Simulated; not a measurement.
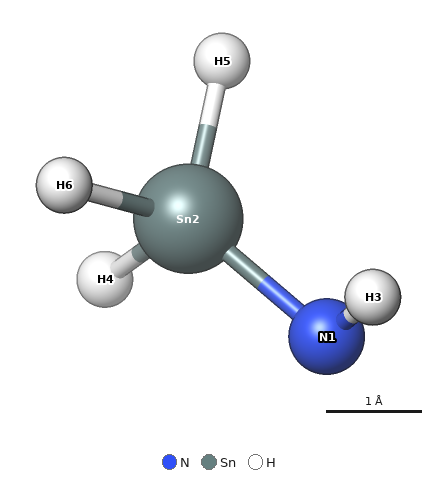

Fig. 1: The structure as given in the input (ball-and-stick view, seen at a tilt; atoms are numbered from 1 in the order of the input). Sticks mark near contacts. Bond lengths as drawn: H–N 1.03 Å, H–Sn 1.74 to 1.78 Å and N–Sn 1.97 Å.

## SnNH4 (charge −1): single-point calculation

System: SnNH4, charge −1.
Method: RKS wB97M-V/def2-TZVPPD.

The geometry comes from this level: PBE0-D4/def2-TZVPD.

**The input**
```yaml
crystal:
  periodic: [false, false, false]
  atoms:
    - {symbol: N, position_ang: [-0.074092, -1.595294, 0.486891]}
    - {symbol: Sn, position_ang: [-0.116009, 0.265778, -0.161263]}
    - {symbol: H, position_ang: [0.777853, -1.688441, 1.049997]}
    - {symbol: H, position_ang: [-1.544755, 0.505330, -1.133462]}
    - {symbol: H, position_ang: [1.165918, 0.888390, -1.221968]}
    - {symbol: H, position_ang: [-0.208916, 1.624235, 0.979806]}
basis:
  gaussian: {orbitals: "def2-TZVPPD.json"}
total_charge: -1
hamiltonian: {xc: {name: wB97M-V}}
```

Command:
```bash
dft run in.yaml --threads 2 --pin off --events-out ev --progress --plain --max-ram 4352MiB
```

**Log**
```
Functional definition: wB97M-V
  name "wB97M-V"
  cite "Mardirossian & Head-Gordon, J. Chem. Phys. 144, 214110 (2016) doi:10.1063/1.4952647"
  cite "Becke, J. Chem. Phys. 107, 8554 (1997) doi:10.1063/1.475007"
  cite "Vydrov & Van Voorhis, J. Chem. Phys. 133, 244103 (2010) doi:10.1063/1.3521275"
  # Of w^i u^j: cxij and so on, Table III.
  parameter omega = 0.3/bohr
  parameter cx = 0.15
  parameter cx01 = 1.007
  parameter cx10 = 0.259
  parameter css00 = 0.443
  parameter css04 = -1.437
  parameter css10 = -4.535
  parameter css20 = -3.390
  parameter css43 = 4.278
  parameter cos00 = 1.000
  parameter cos10 = 1.358
  parameter cos20 = 2.924
  parameter cos21 = -8.812
  parameter cos60 = -1.390
  parameter cos61 = 9.142
  parameter b = 6.0
  parameter c = 0.01
  gx(w, u) = 1 - cx + cx01*u + cx10*w
  gss(w, u) = css00 + css04*u^4 + css10*w + css20*w^2 + css43*w^4*u^3
  gos(w, u) = cos00 + cos10*w + (cos20 + cos21*u)*w^2 + (cos60 + cos61*u)*w^6
  exchange = spin_sum(e_x_unif_sr(omega)*gx(b97_w, b97_u_x)) + cx*exact_x_sr(omega) + exact_x_lr(omega)
  correlation = spin_sum(e_c_pw_mod_same_spin*gss(b97_w, b97_u_same))
      + integral(e_c_pw_mod_opposite_spin*gos(b97_w_opposite, b97_u_opposite)) + vv10(b, c)
857 factors; their error is unknown
262 factors; integrals over basis functions are off by at most 2.5e-5 eV
mean field evaluation 1: about -7382.1210 eV, gradient 2.9e1 eV
mean field evaluation 2: about -7380.5920 eV, gradient 4.1e1 eV
mean field evaluation 4: about -7384.0380 eV, gradient 1.3e0 eV
mean field evaluation 8: about -7384.0862 eV, gradient 2.8e-1 eV
mean field evaluation 16: about -7384.0864 eV, gradient 3.4e-5 eV
mean field -7384.08638386 eV, -271.3601694935 hartree, gradient 3.4e-5 eV, S^2 0.000000; 0 other end points of the search recorded, 0 dependent functions left out
reference -7384.08644596 eV, -271.3601717754 hartree; 17, 17 occupied and 144, 144 virtual orbitals, 857 factors
Total energy: -7384.08644596 eV, -271.3601717754 hartree
```

**Key numbers**

```tsv
quantity	value
outcome	converged
total energy	−7384.0864 eV
SCF solution under orbital rotations	stable
hardware	2 threads of Arm Neoverse V2, 23 GiB of memory available, shared host
wall time	5.5 s (CPU time 11 s)
peak memory	0.37 GiB
```
